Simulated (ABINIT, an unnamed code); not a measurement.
KRb2GaF6 (Fm-3m), treated twice.

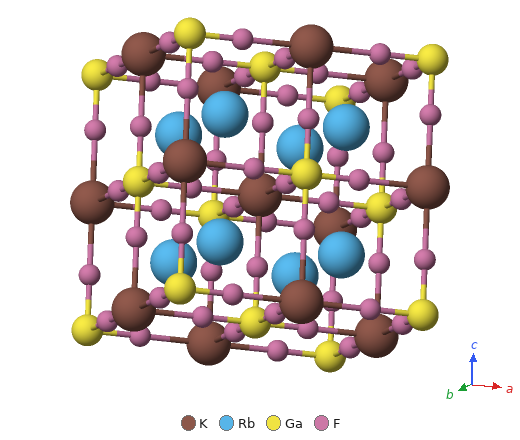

The structure (potassium brown, rubidium blue, gallium yellow, fluorine pink). Some periodic images of atoms are drawn too.

It takes space group Fm-3m (No. 225, cubic). Conventional cell: a = 8.757 Å, b = 8.757 Å, c = 8.757 Å, α = 90.00°, β = 90.00°, γ = 90.00°. Nearest to K lie 6 F at 2.48 Å. Nearest to Rb lie 12 F at 3.11 Å. Nearest to Ga lie 6 F at 1.90 Å. Nearest to F lie 1 Ga at 1.90 Å and 1 K at 2.48 Å and 4 Rb at 3.11 Å. Farther neighbours and most contacts between anions are not listed.

```cif
data_structure
_symmetry_space_group_name_H-M 'P 1'
_symmetry_Int_Tables_number 1
_cell_length_a 6.1922
_cell_length_b 6.1922
_cell_length_c 6.1922
_cell_angle_alpha 60.000
_cell_angle_beta 60.000
_cell_angle_gamma 60.000
_cell_volume 167.89
loop_
_atom_site_label
_atom_site_type_symbol
_atom_site_fract_x
_atom_site_fract_y
_atom_site_fract_z
_atom_site_occupancy
K1 K 0.50000 0.50000 0.50000 1
Rb2 Rb 0.75000 0.75000 0.75000 1
Rb3 Rb 0.25000 0.25000 0.25000 1
Ga4 Ga 0.00000 0.00000 0.00000 1
F5 F 0.78344 0.21656 0.78344 1
F6 F 0.21656 0.21656 0.78344 1
F7 F 0.78344 0.78344 0.21656 1
F8 F 0.78344 0.21656 0.21656 1
F9 F 0.21656 0.78344 0.21656 1
F10 F 0.21656 0.78344 0.78344 1
```

The cell and positions are those that the Materials Project relaxed with its own functionals (PBE, PBE+U or r2SCAN), kept fixed.

The first (ABINIT, G0W0 on PBEsol, norm-conserving files, 2×2×2 mesh, 249 bands, screening to 141.5 eV, Godby-Needs plasmon pole) moved the gap on the mesh from 6.19 eV to 9.75 eV.

What gap does the second give (ABINIT, G0W0 on PBEsol, norm-conserving files, 2×2×2 mesh, 546 bands, screening to 217.7 eV, Godby-Needs plasmon pole)?

9.77 eV, that is +0.02 eV from the first. More bands and a higher cutoff deepen the correlation part, unequally for the two edges.

In the G0W0 run levels were corrected at 1 k point alone, so a gap called «on the mesh» is the least over those, and an edge elsewhere would be missed.

The 2×2×2 mesh is coarse for this cell, which bears on the long-range parts of exchange and screening.

Wall times in the study that this comes from, which may hold more runs than are used here (ABINIT, PBEsol, KRb2GaF6, 10 atoms, cutoff 45 Ha), all on 8 MPI ranks of Arm Neoverse N1, shared host:

| run | k-mesh | bands | screening cutoff | frequencies | wall time |
| --- | --- | --- | --- | --- | --- |
| SCF | 4×4×4 | – | – | – | 2.5 min |
| states at fixed density | 2×2×2 | 600 | – | – | 37 min |
| screening | 2×2×2 | 249 | 5.2 Ha | plasmon pole | 5.1 min |
| G0W0 self-energy | 2×2×2 | 249 | 5.2 Ha | plasmon pole | 39 s |
| screening | 2×2×2 | 546 | 8 Ha | plasmon pole | 19 min |
| G0W0 self-energy | 2×2×2 | 546 | 8 Ha | plasmon pole | 3.4 min |

Each time is that of one step. Some steps read the files of earlier runs, which need not all be listed here.

[Paths, hosts, dates, memory and timing lines, banners, echoed tables and standing remarks are left out of the program output.]

[Logs are printed without paths, hosts, clocks, repeated set-up lines and the standing remarks that a program may print on its own settings, such as how far it seeks lower states.]

[Runs of the session that timed out or met a known fault of the program may be left out.]

[Hosts, paths, dates, database ids (printed as entryN), source tags and the programs' standing remarks are cut or masked in the printed files.]

[G0W0 gaps are taken among the corrected bands and points alone; a level outside them can change the order at an edge.]

[Where the unnamed code stands beside ABINIT at settings called matched, ABINIT's density can come from a denser mesh and the files from another edition; pairs whose starting gaps differed by over 0.03 eV were left out, so agreement reads better than it is.]
